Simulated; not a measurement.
# Geometry relaxation, with input and output: Hf₃Te₂ (part 1 of 2)

- system: Hf₃Te₂ (I4/mmm, 5 atoms in the cell)
- method: DFT PBE, scalar-relativistic, plane waves, PAW, no spin polarisation

The structure derives from a Materials Project entry. Figures and captions count atoms from 1; the log counts them from 0 in places.

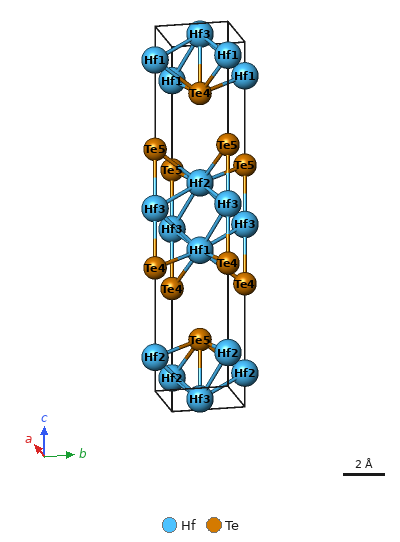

Fig. 1: The structure as given in the input (ball-and-stick view of the cell 2 times as large as that of the calculation, set on its symmetry axes, seen at an oblique angle; atoms are numbered from 1 in the order of the input). An atom can appear more than once, as a periodic image.

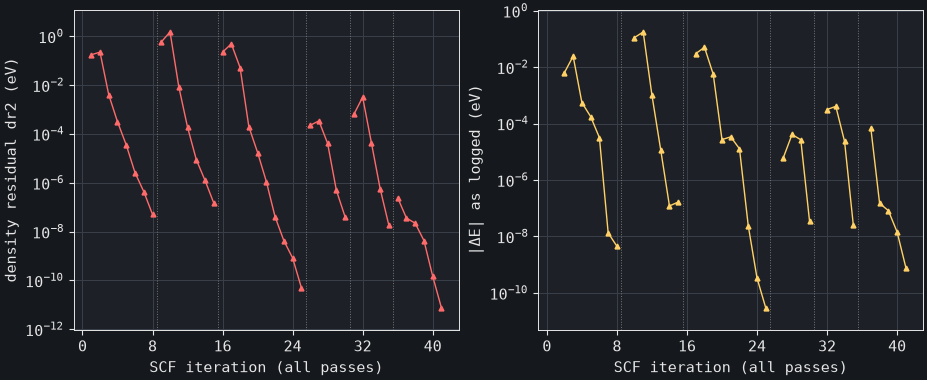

Fig. 2: Convergence of the self-consistent field: density residual dr2 and size of the energy change against the SCF iteration. The dotted lines part the SCF passes of the relaxation: geometry steps, rejected trials and re-solves on a re-selected basis. The 6 passes take 5 to 10 iterations each, 41 in all.

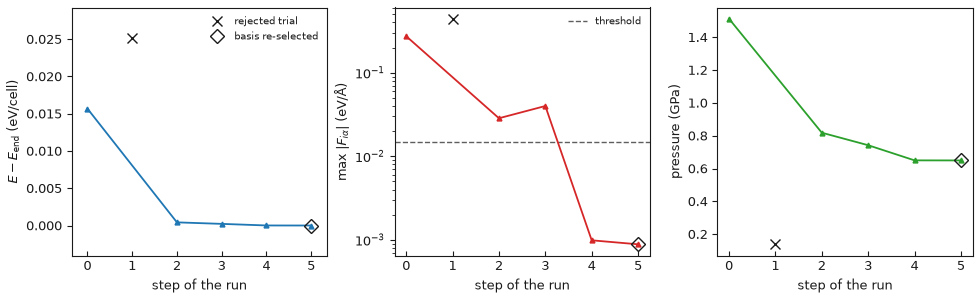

Fig. 3: Progress of the relaxation, step by step (the first geometry is step 0 here and step 1 in the log).

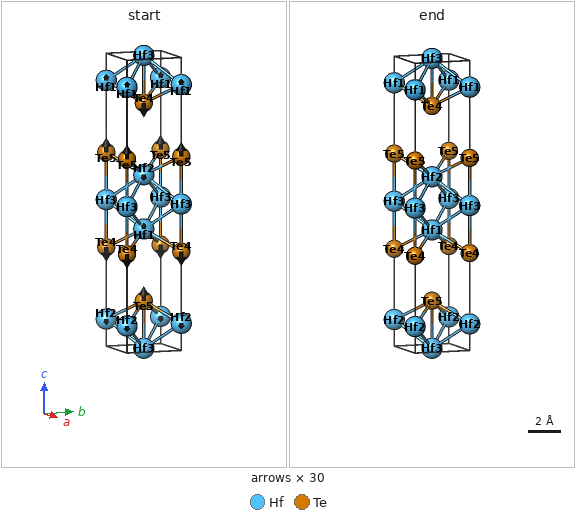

Fig. 4: Before (left) and after (right) the relaxation, at one scale (ball-and-stick view of the cell 2 times as large as that of the calculation, set on its symmetry axes, seen slightly off an axis). The black arrows give the displacements (without the part carried along by the change of the cell), magnified 30 times. The largest moves relative to the cell, 0.031 Å, are those of Te4 and Te5. By element the largest moves are Te 0.031 Å, Hf 0.013 Å. The drawn cell changes at constant volume: a = b 3.684 → 3.703 Å (+0.5 %), c 18.717 → 18.526 Å (−1.0 %). Among the contacts that change: Hf1–Te4 2.916 → 2.942 Å, Hf1–Hf3 3.127 → 3.121 Å. The space group stays I4/mmm (No. 139). After 4 geometry steps the energy has fallen by 15.7 meV per cell of the calculation. Largest force component: 0.27 eV/Å at the start, 0.00088 eV/Å at the end. Pressure: 1.51 GPa at the start and 0.65 GPa at the end. The line search rejected the trial step at point 1 (counted from 0) and went back. A last SCF at the same geometry on a re-selected plane-wave basis shifts the energy by next to nothing (0.0 meV per cell of the calculation). (Atoms are counted from 1 in the order of the input.)

The input and output of the run follow.

Input:
```yaml
crystal:
  lattice:
    - [-1.8418262693, 1.8418262693, 9.3584368534]
    - [1.8418262693, -1.8418262693, 9.3584368534]
    - [1.8418262693, 1.8418262693, -9.3584368534]
  atoms:
    - { symbol: Hf, position: [0.9075946, 0.9075946, 0.0] }
    - { symbol: Hf, position: [0.0924054, 0.0924054, 0.0] }
    - { symbol: Hf, position: [0.5, 0.5, 0.0] }
    - { symbol: Te, position: [0.33751677, 0.33751677, 0.0] }
    - { symbol: Te, position: [0.66248323, 0.66248323, 0.0] }
basis:
  ecutwfc: 420
  ecutrho_ratio: 4
kpoints:
  mp_grid: { grid: [10, 10, 10] }
hamiltonian:
  xc: pbe
scf:
  occupations: { method: gaussian, width: 0.05 }
output:
  forces: true
  stress: true
  eigenvalues: true
relax:
  f_tol: 0.015
  max_steps: 40
  cell: { stress_tol: 0.15, fix: [volume] }
```

Run as:
```bash
dft run input.yaml --threads 4 --pin off --max-ram 8192MiB --backend cpu --events-out ev --progress --plain --runs-dir out
```

What the program printed:
```
basis.fft_grid_basis auto: the FFT boxes are laid along the combinations [[1, 0, 1], [0, 1, 1], [0, 0, 1]] of the cell's own vectors, 3.684, 3.684 and 9.714 Å long. The dense box has 25×25×72 points. Along the cell's own vectors, as sized, it would have 72×72×72, 8.29 times as many. Of the 16 symmetry operations that the crystal satisfies within crystal.symmetry.tolerance (time reversal apart; of a slab, those that keep its plane) the dense box along the cell's own vectors carries 16, and the one as laid loses 12 of those. basis.fft_grid_basis: typed keeps the cell's own vectors: state it where this run's energies or levels are differenced outside the engine with another run's, or held beside a run that keeps those vectors.
Engine: dft, aarch64-unknown-linux-gnu
Pseudopotentials: kind: paw
Pseudopotential: Hf, paw, valence charge 26, recommended cutoff 420 eV (normal), Hf.paw
Pseudopotential: Te, paw, valence charge 16, recommended cutoff 420 eV (normal), Te.paw
Functional definition: PBE
  parameter kappa = 0.804
  parameter beta = 0.06672455060314922
  exchange = pbe_x(kappa = kappa, mu = beta*pi^2/3)
  correlation = pbe_c(beta = beta)
Crystal: 5 atoms, lattice volume = 126.987 Å³
Basis set: ecut = 420 eV, 2499 PW (Γ), FFT grids on a1+a3, a2+a3, a3, exchange–correlation on 50×50×144 points (8 copies of the dense FFT grid, shifted against one another)
Bands: 66, of which v1, the nominal top of the filled ones, is band 55 counted from 1 (54 counted from 0)
Symmetry: 16 space group operations
Space group: I4/mmm (ITA 139), of the structure as read, at distance tolerance 5.0e-5 Å
k-points: 102 of 1000
Non-local potential: Hf, projectors of the file, l = 0: 3, l = 1: 2, l = 2: 2, l = 3: 3
Non-local potential: Te, projectors of the file, l = 0: 2, l = 1: 2, l = 2: 2, l = 3: 2
PAW form: soft (Blöchl's): semilocal exchange-correlation on the pseudo side does not see the compensation charge
PAW one-centre angular grid: Hf, 590 points (default); XC on 64 Gauss nodes
PAW one-centre angular grid: Te, 590 points (default); XC on 64 Gauss nodes
Initial density: superposition of atomic densities (neutral atoms: chi_scale 0, normalization atom), corrected by the library's trained network
Initial wavefunctions: pseudopotential atomic-orbital guess
Functional: x = pbe(κ = 0.804, μ = 0.2195149727645171), c = pbe(β = 0.06672455060314922)
SCF iter   1: F=—  HF=-61127.007127 eV  |F-HF|=—  |Δ(HF+E_count)|=         —  Δρ=4.82e-3  dr2=1.74e-1  ethr=1.77e-3  ⟨swp⟩=6.0  Hψ=22215  notcnv=0  defer=41
preconditioner: auto → LDOS  [insulator: Δε(μ)=0.058 eV  Ē_g=16.523 eV  σ=0.050 eV  W_gap=0.56  n_scr=42 (ndim 8)  ℏωp=30.2 eV  f_vac=0.073  D(μ)=1.93/eV (n_scr^D=4)  ε∞_Penn≈4.3  β→1.0]
SCF iter   2: F=—  HF=-61127.013458 eV  |F-HF|=—  |Δ(HF+E_count)|=   6.33e-3  Δρ=4.03e-3  dr2=2.25e-1  ethr=1.58e-4  ⟨swp⟩=3.0  Hψ=9792  notcnv=0  defer=395
SCF iter   3: F=—  HF=-61126.989039 eV  |F-HF|=—  |Δ(HF+E_count)|=   2.44e-2  Δρ=1.12e-3  dr2=4.02e-3  ethr=1.58e-4  ⟨swp⟩=2.6  Hψ=8149  notcnv=0  defer=395
SCF iter   4: F=—  HF=-61126.988488 eV  |F-HF|=—  |Δ(HF+E_count)|=   5.51e-4  Δρ=4.94e-4  dr2=3.14e-4  ethr=3.65e-6  ⟨swp⟩=2.0  Hψ=12173  notcnv=0  defer=395
SCF iter   5: F=—  HF=-61126.988311 eV  |F-HF|=—  |Δ(HF+E_count)|=   1.76e-4  Δρ=1.41e-4  dr2=3.53e-5  ethr=2.86e-7  ⟨swp⟩=2.0  Hψ=11947  notcnv=0  defer=395
SCF iter   6: F=—  HF=-61126.988280 eV  |F-HF|=—  |Δ(HF+E_count)|=   3.17e-5  Δρ=4.76e-5  dr2=2.58e-6  ethr=3.21e-8  ⟨swp⟩=2.0  Hψ=12341  notcnv=0  defer=395
SCF iter   7: F=—  HF=-61126.988280 eV  |F-HF|=—  |Δ(HF+E_count)|=   1.33e-8  Δρ=1.75e-5  dr2=4.34e-7  ethr=2.35e-9  ⟨swp⟩=2.0  Hψ=11592  notcnv=0  defer=395
SCF iter   8: F=-61126.988280 eV  HF=-61126.988280 eV  |F-HF|=4.22e-8  |Δ(HF+E_count)|=   4.45e-9  Δρ=4.98e-6  dr2=5.03e-8  ethr=9.09e-11  ⟨swp⟩=10.0  Hψ=28661  notcnv=0
SCF 1 converged in 8 iterations: F = -61126.988280 eV  dr2 = 5.03e-8
  greatest PAW one-centre occupation: 0.998 electrons in one spin orbital (limit 2), on the Hf atom at site 2 (counted from 0), in its partial waves of l = 0
relax step   1: F+E_penalty+E_count = -61126.98827962 eV  Δ(F+E_penalty+E_count) = +0.000e0 eV  max|allowed force component| = 2.741e-1 eV/Å  Δτ_max = 0.0000 Å  P = +1.512 GPa  Ω = 126.987 Å³  fix = [volume]  reactions: volume +1.512 GPa  (8 SCF iters, dr2 threshold 1.00e-7 eV, accepted)
Basis set: ecut = 420 eV, 2483 PW (Γ), FFT grids on a1+a3, a2+a3, a3, exchange–correlation on 50×50×144 points (8 copies of the dense FFT grid, shifted against one another)
Initial density: handed on by an earlier stage of this run
Initial wavefunctions: those handed on with the density
iter 1 solved again at ethr=5.31e-4 eV; its pass at ethr=3.10e-3 eV (dr2=5.84e-1 eV) is discarded
SCF iter   1: F=—  HF=-61127.046215 eV  |F-HF|=—  |Δ(HF+E_count)|=         —  Δρ=7.99e-3  dr2=5.82e-1  ethr=5.31e-4  ⟨swp⟩=1.5  Hψ=29663  notcnv=0
preconditioner: auto → LDOS  [metal: Δε(μ)=0.019 eV  Ē_g=16.522 eV  σ=0.050 eV  W_gap=0.21  n_scr=42 (ndim 8)  ℏωp=30.2 eV  f_vac=0.051  D(μ)=1.59/eV (n_scr^D=4)  β→1.0]
SCF iter   2: F=—  HF=-61127.156917 eV  |F-HF|=—  |Δ(HF+E_count)|=   1.11e-1  Δρ=1.16e-2  dr2=1.51e0  ethr=5.29e-4  ⟨swp⟩=4.4  Hψ=16276  notcnv=0  defer=84  recentre
SCF iter   3: F=—  HF=-61126.979764 eV  |F-HF|=—  |Δ(HF+E_count)|=   1.77e-1  Δρ=1.23e-3  dr2=8.60e-3  ethr=5.29e-4  ⟨swp⟩=3.1  Hψ=14217  notcnv=0  defer=403
SCF iter   4: F=—  HF=-61126.978756 eV  |F-HF|=—  |Δ(HF+E_count)|=   1.01e-3  Δρ=3.90e-4  dr2=1.88e-4  ethr=7.82e-6  ⟨swp⟩=2.0  Hψ=11511  notcnv=0  defer=385
SCF iter   5: F=—  HF=-61126.978744 eV  |F-HF|=—  |Δ(HF+E_count)|=   1.17e-5  Δρ=1.01e-4  dr2=8.84e-6  ethr=1.71e-7  ⟨swp⟩=2.0  Hψ=11723  notcnv=0  defer=385
SCF iter   6: F=—  HF=-61126.978745 eV  |F-HF|=—  |Δ(HF+E_count)|=   1.20e-7  Δρ=3.36e-5  dr2=1.24e-6  ethr=8.04e-9  ⟨swp⟩=2.0  Hψ=11957  notcnv=0  defer=385
SCF iter   7: F=-61126.978744 eV  HF=-61126.978744 eV  |F-HF|=1.53e-7  |Δ(HF+E_count)|=   1.65e-7  Δρ=1.32e-5  dr2=1.46e-7  ethr=4.55e-10  ⟨swp⟩=11.3  Hψ=33801  notcnv=0
SCF 2 converged in 7 iterations: F = -61126.978744 eV  dr2 = 1.46e-7
relax step   2: F+E_penalty+E_count = -61126.97874419 eV  Δ(F+E_penalty+E_count) = +9.535e-3 eV  max|allowed force component| = 4.431e-1 eV/Å  Δτ_max = 0.0617 Å  P = +0.138 GPa  Ω = 126.987 Å³  energy of the carried Pulay correction = +9.514e-18 eV  fix = [volume]  (7 SCF iters, dr2 threshold 5.00e-7 eV, rejected (line search))
iter 1 solved again at ethr=2.00e-4 eV; its pass at ethr=3.10e-3 eV (dr2=2.20e-1 eV) is discarded
SCF iter   1: F=—  HF=-61127.029705 eV  |F-HF|=—  |Δ(HF+E_count)|=         —  Δρ=4.89e-3  dr2=2.23e-1  ethr=2.00e-4  ⟨swp⟩=1.7  Hψ=28878  notcnv=0
preconditioner: auto → LDOS  [metal: Δε(μ)=0.031 eV  Ē_g=16.486 eV  σ=0.050 eV  W_gap=0.34  n_scr=42 (ndim 8)  ℏωp=30.2 eV  f_vac=0.065  D(μ)=1.42/eV (n_scr^D=4)  β→1.0]
SCF iter   2: F=—  HF=-61127.059664 eV  |F-HF|=—  |Δ(HF+E_count)|=   3.00e-2  Δρ=6.56e-3  dr2=4.92e-1  ethr=2.00e-4  ⟨swp⟩=3.9  Hψ=15007  notcnv=0  defer=8
SCF iter   3: F=—  HF=-61127.009200 eV  |F-HF|=—  |Δ(HF+E_count)|=   5.05e-2  Δρ=2.29e-3  dr2=5.25e-2  ethr=2.00e-4  ⟨swp⟩=2.8  Hψ=8746  notcnv=0  defer=391
SCF iter   4: F=—  HF=-61127.003606 eV  |F-HF|=—  |Δ(HF+E_count)|=   5.59e-3  Δρ=3.15e-4  dr2=1.99e-4  ethr=4.77e-5  ⟨swp⟩=2.1  Hψ=7939  notcnv=0  defer=397
SCF iter   5: F=—  HF=-61127.003579 eV  |F-HF|=—  |Δ(HF+E_count)|=   2.69e-5  Δρ=1.20e-4  dr2=1.73e-5  ethr=1.81e-7  ⟨swp⟩=2.1  Hψ=11950  notcnv=0  defer=397
SCF iter   6: F=—  HF=-61127.003545 eV  |F-HF|=—  |Δ(HF+E_count)|=   3.38e-5  Δρ=2.79e-5  dr2=1.12e-6  ethr=1.58e-8  ⟨swp⟩=2.0  Hψ=11936  notcnv=0  defer=397
SCF iter   7: F=—  HF=-61127.003532 eV  |F-HF|=—  |Δ(HF+E_count)|=   1.27e-5  Δρ=8.14e-6  dr2=4.00e-8  ethr=1.02e-9  ⟨swp⟩=2.0  Hψ=8609  notcnv=0  defer=401
SCF iter   8: F=—  HF=-61127.003532 eV  |F-HF|=—  |Δ(HF+E_count)|=   2.38e-8  Δρ=2.22e-6  dr2=4.23e-9  ethr=3.64e-11  ⟨swp⟩=2.0  Hψ=10582  notcnv=0  defer=401
SCF iter   9: F=—  HF=-61127.003532 eV  |F-HF|=—  |Δ(HF+E_count)|=  3.35e-10  Δρ=9.25e-7  dr2=8.30e-10  ethr=1.00e-12  ⟨swp⟩=10.9  Hψ=32539  notcnv=0
SCF iter  10: F=-61127.003532 eV  HF=-61127.003532 eV  |F-HF|=4.37e-11  |Δ(HF+E_count)|=  2.91e-11  Δρ=2.60e-7  dr2=5.00e-11  ethr=1.00e-12  ⟨swp⟩=4.0  Hψ=23705  notcnv=0
the search or the solves at the SCF's close seem to have found levels that the self-consistency loop had missed (the run counts 1). By its estimate they hold under 1e-12 electrons; where the run keeps them, the occupations were computed again with them
SCF 3 converged in 10 iterations: F = -61127.003532 eV  dr2 = 5.00e-11
relax step   3: F+E_penalty+E_count = -61127.00353229 eV  Δ(F+E_penalty+E_count) = -1.525e-2 eV  max|allowed force component| = 2.855e-2 eV/Å  Δτ_max = 0.0263 Å  P = +0.818 GPa  Ω = 126.987 Å³  energy of the carried Pulay correction = -4.757e-18 eV  fix = [volume]  reactions: volume +0.818 GPa  (10 SCF iters, accepted)
iter 1 solved again at ethr=1.84e-7 eV; its pass at ethr=3.10e-3 eV (dr2=2.02e-4 eV) is discarded
SCF iter   1: F=—  HF=-61127.003796 eV  |F-HF|=—  |Δ(HF+E_count)|=         —  Δρ=3.19e-4  dr2=2.23e-4  ethr=1.84e-7  ⟨swp⟩=3.0  Hψ=28289  notcnv=0
preconditioner: auto → LDOS  [insulator: Δε(μ)=0.105 eV  Ē_g=16.510 eV  σ=0.050 eV  W_gap=0.77  n_scr=42 (ndim 8)  ℏωp=30.2 eV  f_vac=0.063  D(μ)=0.98/eV (n_scr^D=2)  ε∞_Penn≈4.3  β→1.0]
SCF iter   2: F=—  HF=-61127.003802 eV  |F-HF|=—  |Δ(HF+E_count)|=   6.09e-6  Δρ=2.18e-4  dr2=3.44e-4  ethr=1.84e-7  ⟨swp⟩=2.2  Hψ=12041  notcnv=0
SCF iter   3: F=—  HF=-61127.003761 eV  |F-HF|=—  |Δ(HF+E_count)|=   4.09e-5  Δρ=6.16e-5  dr2=4.07e-5  ethr=1.84e-7  ⟨swp⟩=2.2  Hψ=8503  notcnv=0
SCF iter   4: F=—  HF=-61127.003735 eV  |F-HF|=—  |Δ(HF+E_count)|=   2.66e-5  Δρ=1.66e-5  dr2=4.85e-7  ethr=3.70e-8  ⟨swp⟩=2.0  Hψ=8196  notcnv=0
SCF iter   5: F=-61127.003735 eV  HF=-61127.003735 eV  |F-HF|=2.88e-8  |Δ(HF+E_count)|=   3.48e-8  Δρ=5.34e-6  dr2=3.96e-8  ethr=1.18e-10  ⟨swp⟩=6.3  Hψ=28690  notcnv=0
SCF 4 converged in 5 iterations: F = -61127.003735 eV  dr2 = 3.96e-8
relax step   4: F+E_penalty+E_count = -61127.00373481 eV  Δ(F+E_penalty+E_count) = -2.025e-4 eV  max|allowed force component| = 4.001e-2 eV/Å  Δτ_max = 0.0013 Å  P = +0.742 GPa  Ω = 126.987 Å³  energy of the carried Pulay correction = -1.903e-17 eV  fix = [volume]  reactions: volume +0.742 GPa  (5 SCF iters, dr2 threshold 1.30e-7 eV, accepted)
iter 1 solved again at ethr=5.57e-7 eV; its pass at ethr=3.10e-3 eV (dr2=6.12e-4 eV) is discarded
```

Run time: the PBE fixed-volume relaxation behind this (5 atoms in its input) took 72 s on 4 threads of Arm Neoverse V2, with a peak memory of 0.93 GiB. The host was shared with other jobs. The program was a development build.
